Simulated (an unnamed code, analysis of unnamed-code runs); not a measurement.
# MgO (Fm-3m): O_i (8-fold void), q = −2

One charge state (−2) of a self-interstitial in MgO (Fm-3m), run in a cell of 54 host atoms with 1 O put in.

Main program and level: unnamed code; plane-wave PAW DFT, PBEsol; relaxation and single points of a defect supercell at fixed charge in a uniform background.

## (1) Starting point

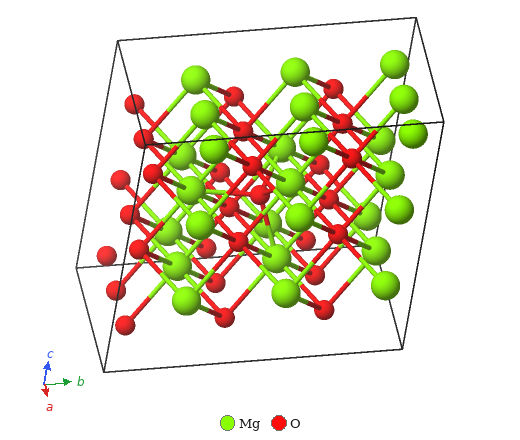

Start, viewed slightly off an axis; magnesium green, oxygen red. Bonds to atoms that aren't drawn are left out.

The cell holds 55 atoms: 27 Mg and 28 O. Cell: a = 8.941 Å, b = 8.941 Å, c = 8.941 Å, α = 60.0°, β = 60.0°, γ = 60.0°. It derives from MgO (space group Fm-3m). Nearest the centre at fractional (0.250, 0.250, 0.917): O55 at 0.00 Å, Mg25 at 1.83 Å, O2 at 1.83 Å, Mg7 at 1.83 Å, O24 at 1.83 Å, O12 at 1.83 Å, Mg19 at 1.83 Å, Mg29 at 1.83 Å. The cell carries charge −2.

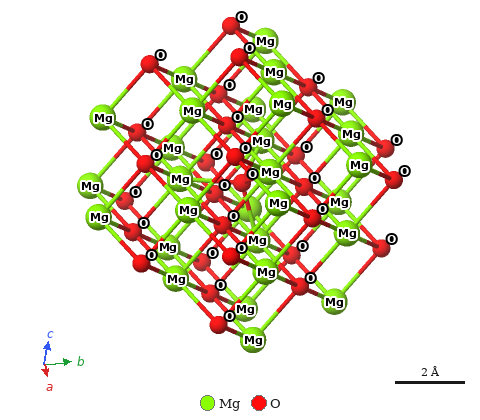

The atoms within 5 Å of the centre.

Known beforehand: the electronic dielectric constant, 3.24, and the static one, 10.37, from a response run on this crystal (DFPT, PBEsol) at that run's own cell.

The cell's shortest repeat is 8.9 Å.

## (2) Geometry, PBEsol

Random displacements of about 0.05 Å break the site symmetry at the start, so that the relaxation can reach a distorted minimum if there is one. Forces are taken at the zone centre alone. The cell holds 2 electrons more than the neutral one, with a uniform background that keeps it neutral on the whole.

File qm2.relax_smeared/input.yaml:

```yaml
crystal:
  lattice:
    - [0.0, 6.32229854, 6.32229854]
    - [6.32229854, 0.0, 6.32229854]
    - [6.32229854, 6.32229854, 0.0]
  atoms:
    - { symbol: Mg, position: [0.0, 0.0, 0.0] }
    - { symbol: O, position: [0.16666667, 0.16666667, 0.16666667] }
    - { symbol: Mg, position: [0.0, 0.0, 0.33333333] }
    - { symbol: O, position: [0.16666667, 0.16666667, 0.5] }
    - { symbol: Mg, position: [0.0, 0.0, 0.66666667] }
    - { symbol: O, position: [0.16666667, 0.16666667, 0.83333333] }
    - { symbol: Mg, position: [0.0, 0.33333333, 0.0] }
    - { symbol: O, position: [0.16666667, 0.5, 0.16666667] }
    - { symbol: Mg, position: [0.0, 0.33333333, 0.33333333] }
    - { symbol: O, position: [0.16666667, 0.5, 0.5] }
    - { symbol: Mg, position: [0.0, 0.33333333, 0.66666667] }
    - { symbol: O, position: [0.16666667, 0.5, 0.83333333] }
    - { symbol: Mg, position: [0.0, 0.66666667, 0.0] }
    - { symbol: O, position: [0.16666667, 0.83333333, 0.16666667] }
    - { symbol: Mg, position: [0.0, 0.66666667, 0.33333333] }
    - { symbol: O, position: [0.16666667, 0.83333333, 0.5] }
    - { symbol: Mg, position: [0.0, 0.66666667, 0.66666667] }
    - { symbol: O, position: [0.16666667, 0.83333333, 0.83333333] }
    - { symbol: Mg, position: [0.33333333, 0.0, 0.0] }
    - { symbol: O, position: [0.5, 0.16666667, 0.16666667] }
    - { symbol: Mg, position: [0.33333333, 0.0, 0.33333333] }
    - { symbol: O, position: [0.5, 0.16666667, 0.5] }
    - { symbol: Mg, position: [0.33333333, 0.0, 0.66666667] }
    - { symbol: O, position: [0.5, 0.16666667, 0.83333333] }
    - { symbol: Mg, position: [0.33333333, 0.33333333, 0.0] }
    - { symbol: O, position: [0.5, 0.5, 0.16666667] }
    - { symbol: Mg, position: [0.33333333, 0.33333333, 0.33333333] }
    - { symbol: O, position: [0.5, 0.5, 0.5] }
    - { symbol: Mg, position: [0.33333333, 0.33333333, 0.66666667] }
    - { symbol: O, position: [0.5, 0.5, 0.83333333] }
    - { symbol: Mg, position: [0.33333333, 0.66666667, 0.0] }
    - { symbol: O, position: [0.5, 0.83333333, 0.16666667] }
    - { symbol: Mg, position: [0.33333333, 0.66666667, 0.33333333] }
    - { symbol: O, position: [0.5, 0.83333333, 0.5] }
    - { symbol: Mg, position: [0.33333333, 0.66666667, 0.66666667] }
    - { symbol: O, position: [0.5, 0.83333333, 0.83333333] }
    - { symbol: Mg, position: [0.66666667, 0.0, 0.0] }
    - { symbol: O, position: [0.83333333, 0.16666667, 0.16666667] }
    - { symbol: Mg, position: [0.66666667, 0.0, 0.33333333] }
    - { symbol: O, position: [0.83333333, 0.16666667, 0.5] }
    - { symbol: Mg, position: [0.66666667, 0.0, 0.66666667] }
    - { symbol: O, position: [0.83333333, 0.16666667, 0.83333333] }
    - { symbol: Mg, position: [0.66666667, 0.33333333, 0.0] }
    - { symbol: O, position: [0.83333333, 0.5, 0.16666667] }
    - { symbol: Mg, position: [0.66666667, 0.33333333, 0.33333333] }
    - { symbol: O, position: [0.83333333, 0.5, 0.5] }
    - { symbol: Mg, position: [0.66666667, 0.33333333, 0.66666667] }
    - { symbol: O, position: [0.83333333, 0.5, 0.83333333] }
    - { symbol: Mg, position: [0.66666667, 0.66666667, 0.0] }
    - { symbol: O, position: [0.83333333, 0.83333333, 0.16666667] }
    - { symbol: Mg, position: [0.66666667, 0.66666667, 0.33333333] }
    - { symbol: O, position: [0.83333333, 0.83333333, 0.5] }
    - { symbol: Mg, position: [0.66666667, 0.66666667, 0.66666667] }
    - { symbol: O, position: [0.83333333, 0.83333333, 0.83333333] }
    - { symbol: O, position: [0.25, 0.25, 0.916667] }
  host:
    repeats: [3, 3, 3]
    atoms:
      - { symbol: Mg, position: [0.0, 0.0, 0.0] }
      - { symbol: O, position: [0.5, 0.5, 0.5] }
total_charge: -2
basis:
  ecutwfc: 420
  xc_grid: 2
hamiltonian:
  xc: pbesol
  pseudopotentials: { kind: paw, paw: { folder: soft_1 }, xc_functional: pbe }
kpoints:
  mp_grid: { grid: [1, 1, 1] }
scf:
  occupations: { method: fermi_dirac, width: 0.01 }
  max_iter: 80
output:
  forces: true
  charged_corrections:
    epsilon: 3.24
    static_epsilon: 10.37
    defect_position: [0.25, 0.25, 0.916667]
relax:
  f_tol: 0.01
  max_steps: 80
  random_displacement: { amplitude: 0.05, seed: 1718 }
checkpoint:
  write: "../qm2.relax_smeared.run"
  compress: false
  write_wavefunctions: true
  write_every: 100000
```

On the command line:

```bash
$ dft run input.yaml --threads 4 --pin off --max-ram 7536MiB --backend cpu --events-out ev --progress --plain --runs-dir out
```

Numbers of over 12 decimals in the logs are rounded to 6 here.

Output:

```text
[... repeated set-up lines and file paths are left out, and long positions are rounded to six places ...]
Engine: dft, aarch64-unknown-linux-gnu
Pseudopotentials: kind: paw
Pseudopotential: Mg, paw, valence charge 10, recommended cutoff 420 eV (normal), soft_1/Mg.paw
Pseudopotential: O, paw, valence charge 6, recommended cutoff 420 eV (normal), soft_1/O.paw
Functional definition: PBEsol
  exchange = pbesol_x
  correlation = pbesol_c
Crystal: 55 atoms, lattice volume = 505.423 Å³
Basis set: ecut = 420 eV, 9841 PW (Γ), exchange–correlation on 120×120×120 points (8 copies of the dense FFT grid, shifted against one another)
Bands: 275, of which v1, the nominal top of the filled ones, is band 220 counted from 1 (219 counted from 0)
Symmetry: 1 space group operations
k-points: 1
Non-local potential: Mg, projectors of the file, l = 0: 3, l = 1: 2, l = 2: 1
Non-local potential: O, projectors of the file, l = 0: 2, l = 1: 2, l = 2: 1
PAW form: soft (Blöchl's): semilocal exchange-correlation on the pseudo side does not see the compensation charge
PAW frozen core: Mg, regenerated for the run's functional, and the local potential with it (the file was generated under x = pbe(κ = 0.804, μ = 0.219515), c = pbe(β = 0.066725))
PAW frozen core: O, regenerated for the run's functional, and the local potential with it (the file was generated under x = pbe(κ = 0.804, μ = 0.219515), c = pbe(β = 0.066725))
PAW one-centre angular grid: Mg, 110 points (default); XC on 64 Gauss nodes
PAW one-centre angular grid: O, 110 points (default); XC on 64 Gauss nodes
Initial density: superposition of atomic densities (chi_scale 0.1, normalization cell, long waves kept (reshape's long-wave potential 0.30 eV rms))
Initial wavefunctions: pseudopotential atomic-orbital guess
Functional: x = pbesol(κ = 0.804, μ = 0.123457), c = pbesol(β = 0.046)
SCF iter   1: F=—  HF=-67369.939313 eV  |F-HF|=—  |Δ(HF+E_count)|=         —  Δρ=6.84e-2  dr2=1.37e1  ethr=3.10e-3  ⟨swp⟩=6.0  Hψ=1157  notcnv=0
preconditioner: auto → Resta (q_TF=auto, 2.666 Å⁻¹)  ε∞=3.6  [insulator: Δε(μ)=0.254 eV  Ē_g=15.427 eV  σ=0.010 eV  W_gap=1.00  n_scr=168 (ndim 8)  ℏωp=24.7 eV  f_vac=0.000  D(μ)=0.00/eV (n_scr^D=0)  ε∞_Penn≈3.6]
SCF iter   2: F=—  HF=-67370.368977 eV  |F-HF|=—  |Δ(HF+E_count)|=   4.30e-1  Δρ=4.89e-2  dr2=1.25e1  ethr=3.10e-3  ⟨swp⟩=3.0  Hψ=412  notcnv=0  defer=46
SCF iter   3: F=—  HF=-67371.376254 eV  |F-HF|=—  |Δ(HF+E_count)|=    1.01e0  Δρ=3.61e-2  dr2=7.18e0  ethr=2.84e-3  ⟨swp⟩=2.0  Hψ=438  notcnv=0  defer=46
SCF iter   4: F=—  HF=-67371.110964 eV  |F-HF|=—  |Δ(HF+E_count)|=   2.65e-1  Δρ=2.36e-2  dr2=4.00e0  ethr=1.63e-3  ⟨swp⟩=2.0  Hψ=329  notcnv=0  defer=46
SCF iter   5: F=—  HF=-67370.661516 eV  |F-HF|=—  |Δ(HF+E_count)|=   4.49e-1  Δρ=3.94e-2  dr2=8.23e0  ethr=9.10e-4  ⟨swp⟩=2.0  Hψ=323  notcnv=0  defer=46
SCF iter   6: F=—  HF=-67370.509764 eV  |F-HF|=—  |Δ(HF+E_count)|=   1.52e-1  Δρ=7.86e-3  dr2=6.18e-1  ethr=9.10e-4  ⟨swp⟩=1.0  Hψ=317  notcnv=0  defer=46
SCF iter   7: F=—  HF=-67370.520882 eV  |F-HF|=—  |Δ(HF+E_count)|=   1.11e-2  Δρ=1.06e-2  dr2=8.21e-1  ethr=1.40e-4  ⟨swp⟩=1.0  Hψ=229  notcnv=0  defer=46
SCF iter   8: F=—  HF=-67370.553225 eV  |F-HF|=—  |Δ(HF+E_count)|=   3.23e-2  Δρ=2.52e-2  dr2=6.16e0  ethr=1.40e-4  ⟨swp⟩=1.0  Hψ=229  notcnv=0  defer=46  recentre
SCF iter   9: F=—  HF=-67370.508872 eV  |F-HF|=—  |Δ(HF+E_count)|=   4.44e-2  Δρ=7.95e-3  dr2=3.08e-1  ethr=1.40e-4  ⟨swp⟩=1.0  Hψ=229  notcnv=0  defer=46
SCF iter  10: F=—  HF=-67370.507471 eV  |F-HF|=—  |Δ(HF+E_count)|=   1.40e-3  Δρ=7.71e-3  dr2=4.42e-1  ethr=6.99e-5  ⟨swp⟩=1.0  Hψ=317  notcnv=0  defer=46
SCF iter  11: F=—  HF=-67370.504251 eV  |F-HF|=—  |Δ(HF+E_count)|=   3.22e-3  Δρ=6.34e-3  dr2=2.46e-1  ethr=6.99e-5  ⟨swp⟩=1.0  Hψ=229  notcnv=0  defer=46
SCF iter  12: F=—  HF=-67370.502490 eV  |F-HF|=—  |Δ(HF+E_count)|=   1.76e-3  Δρ=1.10e-3  dr2=3.43e-3  ethr=5.59e-5  ⟨swp⟩=1.0  Hψ=229  notcnv=0  defer=46
SCF iter  13: F=—  HF=-67370.502644 eV  |F-HF|=—  |Δ(HF+E_count)|=   1.54e-4  Δρ=2.09e-3  dr2=2.36e-2  ethr=7.80e-7  ⟨swp⟩=1.0  Hψ=229  notcnv=0  defer=46
SCF iter  14: F=—  HF=-67370.502467 eV  |F-HF|=—  |Δ(HF+E_count)|=   1.76e-4  Δρ=1.12e-3  dr2=7.25e-3  ethr=7.80e-7  ⟨swp⟩=1.0  Hψ=229  notcnv=0  defer=46
SCF iter  15: F=—  HF=-67370.502416 eV  |F-HF|=—  |Δ(HF+E_count)|=   5.16e-5  Δρ=3.05e-4  dr2=6.06e-4  ethr=7.80e-7  ⟨swp⟩=1.0  Hψ=229  notcnv=0  defer=46
SCF iter  16: F=—  HF=-67370.501538 eV  |F-HF|=—  |Δ(HF+E_count)|=   8.78e-4  Δρ=6.94e-5  dr2=3.26e-5  ethr=1.38e-7  ⟨swp⟩=1.0  Hψ=229  notcnv=0  defer=46
SCF iter  17: F=—  HF=-67370.501538 eV  |F-HF|=—  |Δ(HF+E_count)|=   1.41e-8  Δρ=6.55e-5  dr2=2.47e-5  ethr=7.40e-9  ⟨swp⟩=1.0  Hψ=229  notcnv=0  defer=46
SCF iter  18: F=—  HF=-67370.501538 eV  |F-HF|=—  |Δ(HF+E_count)|=   1.96e-7  Δρ=2.45e-5  dr2=2.97e-6  ethr=5.61e-9  ⟨swp⟩=1.0  Hψ=229  notcnv=0  defer=46
SCF iter  19: F=-67370.501538 eV  HF=-67370.501538 eV  |F-HF|=2.64e-8  |Δ(HF+E_count)|=   2.92e-8  Δρ=4.68e-6  dr2=5.13e-8  ethr=5.68e-10  ⟨swp⟩=2.0  Hψ=490  notcnv=0
SCF 1 converged in 19 iterations: F = -67370.501538 eV  dr2 = 5.13e-8
  greatest PAW one-centre occupation: 1.000 electrons in one spin orbital (limit 2), on the Mg atom at site 6 (counted from 0), in its partial waves of l = 0
relax step   1: F+E_penalty+E_count = -67370.50153807 eV  Δ(F+E_penalty+E_count) = +0.000e0 eV  max|allowed force component| = 5.833e0 eV/Å  Δτ_max = 0.0000 Å  (19 SCF iters, dr2 threshold 2.50e-6 eV, accepted)
[... the SCF cycles and remarks between the steps are left out from here to the last step ...]
relax step   2: F+E_penalty+E_count = -67375.87623720 eV  Δ(F+E_penalty+E_count) = -5.375e0 eV  max|allowed force component| = 3.371e0 eV/Å  Δτ_max = 0.1952 Å  (18 SCF iters, dr2 threshold 1.00e-4 eV, accepted)
relax step   3: F+E_penalty+E_count = -67378.40564354 eV  Δ(F+E_penalty+E_count) = -2.529e0 eV  max|allowed force component| = 7.273e-1 eV/Å  Δτ_max = 0.1966 Å  (6 SCF iters, dr2 threshold 1.00e-4 eV, accepted)
relax step   4: F+E_penalty+E_count = -67378.67585130 eV  Δ(F+E_penalty+E_count) = -2.702e-1 eV  max|allowed force component| = 1.854e-1 eV/Å  Δτ_max = 0.0767 Å  (6 SCF iters, dr2 threshold 3.31e-5 eV, accepted)
relax step   5: F+E_penalty+E_count = -67378.68561488 eV  Δ(F+E_penalty+E_count) = -9.764e-3 eV  max|allowed force component| = 5.997e-3 eV/Å  Δτ_max = 0.0167 Å  (6 SCF iters, dr2 threshold 2.15e-6 eV, accepted)
iter 1 solved again at ethr=5.33e-12 eV; its pass at ethr=3.10e-3 eV (dr2=2.35e-8 eV) is discarded
SCF iter   1: F=—  HF=-67378.685982 eV  |F-HF|=—  |Δ(HF+E_count)|=         —  Δρ=2.29e-6  dr2=2.27e-8  ethr=5.33e-12  ⟨swp⟩=2.0  Hψ=945  notcnv=0  defer=46
SCF iter   2: F=—  HF=-67378.685615 eV  |F-HF|=—  |Δ(HF+E_count)|=   3.67e-4  Δρ=1.28e-6  dr2=8.46e-9  ethr=5.15e-12  ⟨swp⟩=2.0  Hψ=934  notcnv=0
iter 3 did not close the SCF: its close was put off for the readings that it lacked (scf_convergence_deferred on its scf_iter line)
SCF iter   3: F=-67378.685615 eV  HF=-67378.685615 eV  |F-HF|=1.54e-9  |Δ(HF+E_count)|=  3.20e-10  Δρ=6.99e-7  dr2=3.60e-9  ethr=1.92e-12  ⟨swp⟩=2.0  Hψ=232  notcnv=0  defer=46
iter 4 did not close the SCF: its close was put off for the readings that it lacked (scf_convergence_deferred on its scf_iter line)
SCF iter   4: F=-67378.685615 eV  HF=-67378.685615 eV  |F-HF|=0.00e0  |Δ(HF+E_count)|=  5.53e-10  Δρ=2.61e-7  dr2=1.73e-10  ethr=1.00e-12  ⟨swp⟩=2.0  Hψ=345  notcnv=0  defer=46
iter 5 did not close the SCF: its close was put off for the readings that it lacked (scf_convergence_deferred on its scf_iter line)
SCF iter   5: F=-67378.685615 eV  HF=-67378.685615 eV  |F-HF|=4.37e-11  |Δ(HF+E_count)|=  1.46e-11  Δρ=1.51e-7  dr2=4.19e-11  ethr=1.00e-12  ⟨swp⟩=1.0  Hψ=229  notcnv=0  defer=46
iter 6 did not close the SCF: its close was put off for the readings that it lacked (scf_convergence_deferred on its scf_iter line)
SCF iter   6: F=-67378.685615 eV  HF=-67378.685615 eV  |F-HF|=0.00e0  |Δ(HF+E_count)|=  2.91e-11  Δρ=6.38e-8  dr2=8.94e-12  ethr=1.00e-12  ⟨swp⟩=1.0  Hψ=229  notcnv=0  defer=46
SCF iter   7: F=-67378.685615 eV  HF=-67378.685615 eV  |F-HF|=1.46e-11  |Δ(HF+E_count)|=  1.46e-11  Δρ=2.42e-8  dr2=1.27e-12  ethr=1.00e-12  ⟨swp⟩=1.0  Hψ=508  notcnv=0
SCF 6 converged in 7 iterations: F = -67378.685615 eV  dr2 = 1.27e-12
relax step   6: F+E_penalty+E_count = -67378.68561488 eV  Δ(F+E_penalty+E_count) = -4.511e-9 eV  max|allowed force component| = 6.010e-3 eV/Å  Δτ_max = 0.0000 Å  (7 SCF iters, accepted)
NSCF: frozen V_eff on 1 k-points
the band table was solved once a step of the walk had ended and its energy, with any forces and stress, was formed, with the checks that follow a solve (977 applications of the Hamiltonian). They found nothing against the state; [...]
SCF converged after 7 iterations
Free energy (F): -67378.685615 eV
Harris-Foulkes:  -67378.685615 eV  (|F-HF|=1.46e-11)
Internal energy: -67378.685615 eV  (E = F + TS)
E sigma→0 (E₀):  -67378.685615 eV
Fermi energy:    11.606768 eV
--- Per-component energies (eV) ---
  E_band       = -7813.196480
  E_kinetic    = 6785.876387
  E_local      = -46002.281430  (includes V_loc(G=0)·N_el)
  E_nonlocal   = 6749.365055
  E_hartree    = 15277.361367
  E_xc         = -2779.855612
  E_vxc        = -3581.187514  (∫ρ·V_xc dr)
  E_paw        = -12208.548125  (= ΣΔE_a)
  E_vpaw       = -2319.711843  (= ΣTr[D̂ρ^β])
  E_aug_tail   = 0.020202  (compensation charges beyond the density's cutoff)
  E_ewald      = -35203.200803
  E_core_change = 2.577344  (= ΣΔE_core)
  E_smearing   = -0.000000  (= −TS)
  E_closure    = 0.000000  (closes the sum)
  E_deformation_potential = -36.874718  (in the stress; not in F)
  Σ components = -67378.685615   (vs F -67378.685615, Δ=0.00e0)
--- Forces (eV/Å), atoms counted from 1 ---
  atom   1  Mg    -0.00009773     0.00042338     0.00134408
  atom   2  O     -0.00321288    -0.00473022     0.00120924
  [... 3 atoms left out ...]
  atom   6  O      0.00125217     0.00016439     0.00380157
  atom   7  Mg    -0.00258797     0.00594010     0.00498117
  [... 1 atom left out ...]
  atom   9  Mg     0.00074379     0.00015779     0.00057854
  [... 2 atoms left out ...]
  atom  12  O     -0.00282634     0.00081510    -0.00163845
  [... 6 atoms left out ...]
  atom  19  Mg     0.00179737    -0.00116253     0.00482219
  [... 4 atoms left out ...]
  atom  24  O      0.00181417    -0.00381214    -0.00397513
  atom  25  Mg    -0.00109941    -0.00121906    -0.00287235
  [... 3 atoms left out ...]
  atom  29  Mg     0.00245863     0.00529437    -0.00601022
  [... 25 atoms left out ...]
  atom  55  O      0.00006735     0.00381555     0.00264156
  max |Σ_I F_I| component: 8.68e-7 eV/Å
--- Charged-cell corrections in eV (Makov–Payne, q = -2.000 e, ε = 10.370) ---
  F (periodic)     = -67378.685615  (uncorrected; the corrections below are reported, never added to it)
  E_corr1          = +1.006988  (monopole, q²α_M/2εL)
  F Makov-Payne    = -67377.678627  (F + E_corr1; no measured alignment; for a localised charge, not one spread in a band: unchecked)
  no potential alignment in this run, which stands beside a crystal: run the host's input off dft write-host-input, and read the two finished runs by dft place-levels (neither reads a slab, a wire or a sheet, whose cell leaves a vacuum)
--- Band table (eV) ---
  k-point 0: bands = ["-64.2958", "-64.2932", "-64.2930", "-64.2927", [... 267 left out ...] "20.2856", "20.4763", "20.4769", "20.4775"]
--- Relaxed structure (6 steps of the walk, 6 accepted, 0 SCFs on fresh bases) ---
  F+E_penalty+E_count = -67378.68561488 eV   max|allowed force component| = 6.010e-3 eV/Å
  atoms:
    - { symbol: Mg, position: [-0.000108, -0.000890, -0.003262] }
    - { symbol: O, position: [0.147936, 0.147004, 0.224687] }
    [... 3 atoms left out ...]
    - { symbol: O, position: [0.147682, 0.146841, 0.813210] }
    - { symbol: Mg, position: [-0.000373, 0.333590, -0.000396] }
    [... 1 atom left out ...]
    - { symbol: Mg, position: [4.062572019866706e-5, 0.330553, 0.336801] }
    [... 2 atoms left out ...]
    - { symbol: O, position: [0.147854, 0.558713, 0.813058] }
    [... 6 atoms left out ...]
    - { symbol: Mg, position: [0.334169, -0.000950, -0.000321] }
    [... 4 atoms left out ...]
    - { symbol: O, position: [0.559363, 0.147169, 0.813134] }
    - { symbol: Mg, position: [0.334337, 0.333488, -0.000452] }
    [... 3 atoms left out ...]
    - { symbol: Mg, position: [0.334429, 0.333746, 0.664959] }
    [... 25 atoms left out ...]
    - { symbol: O, position: [0.250531, 0.249984, 0.915880] }
```

Elapsed: 20 s, on 4 threads of Arm Neoverse V2, shared host; peak memory 0.75 GiB.

Step by step:

```
step  energy less that of the first step (eV)  largest force component (eV/Å)
   1                                   0.0000                          5.8328
   2                                  -5.3747                          3.3715
   3                                  -7.9041                          0.7273
   4                                  -8.1743                          0.1854
   5                                  -8.1841                          0.0060
   6                                  -8.1841                          0.0060
```

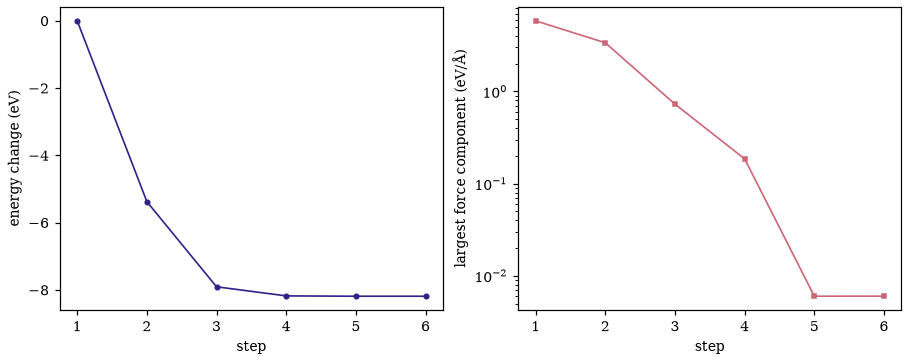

Energy and largest force along the relaxation.

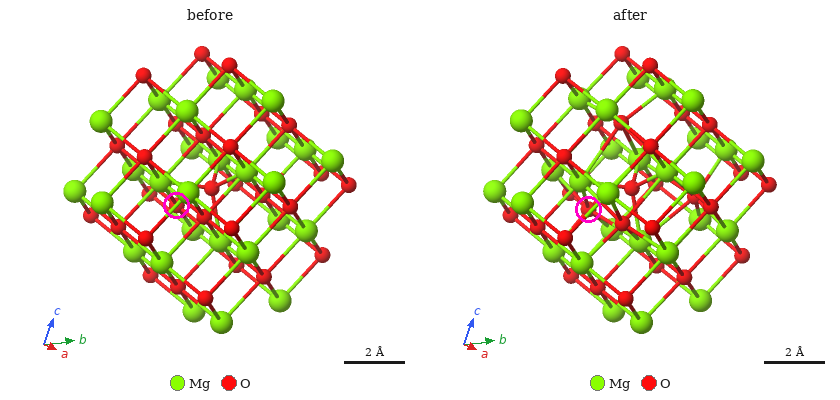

Before and after: the atoms that start within 5 Å of the centre. O6, which moves most, is ringed if it is among them.

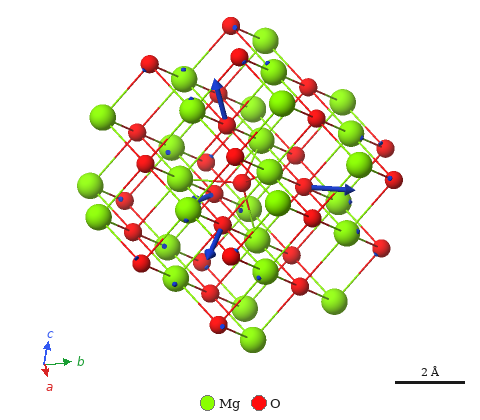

Displacements in the relaxation from the typed sites near the centre, exaggerated, the mean shift taken out; the longest in the cell stands for 0.43 Å.

The atoms that moved most (Å, from the sites as typed, ahead of the random displacement, the mean shift of all atoms taken out):

```
atom      dx      dy      dz  length
  O6  -0.248  -0.248  -0.249   0.430
 O12   0.248  -0.247   0.248   0.429
  O2   0.247   0.248  -0.247   0.428
 O24  -0.246   0.247   0.248   0.428
 Mg1  -0.022  -0.022  -0.010   0.032
Mg47  -0.021   0.022   0.010   0.032
Mg17   0.022  -0.009   0.022   0.032
 Mg3   0.022   0.022  -0.009   0.032
```

The largest force component ends at 0.0060 eV/Å, within the tolerance of 0.01 eV/Å. The energy fell by 8.18 eV, counted from the randomly displaced start.

Neighbours of O55 at the end:

```
atom  distance (Å)
 Mg7         1.832
Mg29         1.832
Mg19         1.832
Mg25         1.832
  O6         2.253
 O12         2.254
  O2         2.254
 O24         2.255
```

(Continued in part 2 of 2.)

[Logs are printed without paths, hosts, clocks, repeated set-up lines and the standing remarks that a program may print on its own settings, such as how far it seeks lower states.]

[Hosts, paths, dates, database ids (printed as entryN), source tags and the programs' standing remarks are cut or masked in the printed files.]

[A defect's name tells the site on which it was built; relaxed atoms can leave that site.]

[For some hosts the program warned that the k-mesh of the response run may be too coarse for force constants and the static dielectric constant; such warnings are not shown here.]
